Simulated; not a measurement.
# TlCl: vibrational heat capacity

TlCl (space group Pm3̄m, No. 221); a = 3.694 Å. The phonons behind the curve were computed with LDA by linear response on a 4 × 4 × 4 mesh of wavevectors (a plane-wave cutoff of 420 eV and 12 × 12 × 12 k-points), at the computed lattice constants.

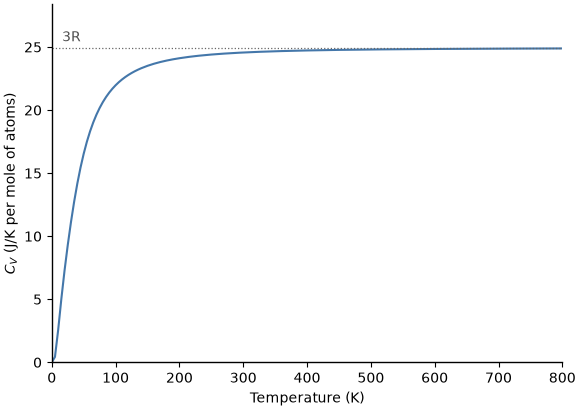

At 300 K the heat capacity is 24.6 J/K per mole of atoms, 98 % of the classical 3R = 24.9. Half of 3R is reached at 34 K and 90 % at 111 K. The highest phonon frequency is 177 cm⁻¹, which corresponds to 254 K: far below that temperature the stiffest modes are hardly excited. The calculation is harmonic and at constant volume, so a measured heat capacity at constant pressure lies somewhat higher at high temperature.

The lowest polar modes of TlCl at the zone centre depend strongly on volume, functional and k-points, so their values here are no measure of the real ones.

Run time: 3.6 min on 4 threads of Arm Neoverse V2, shared host (DFPT phonons, LDA, TlCl, 2 atoms, k-mesh 12×12×12, cutoff 420 eV, q-mesh 4×4×4).
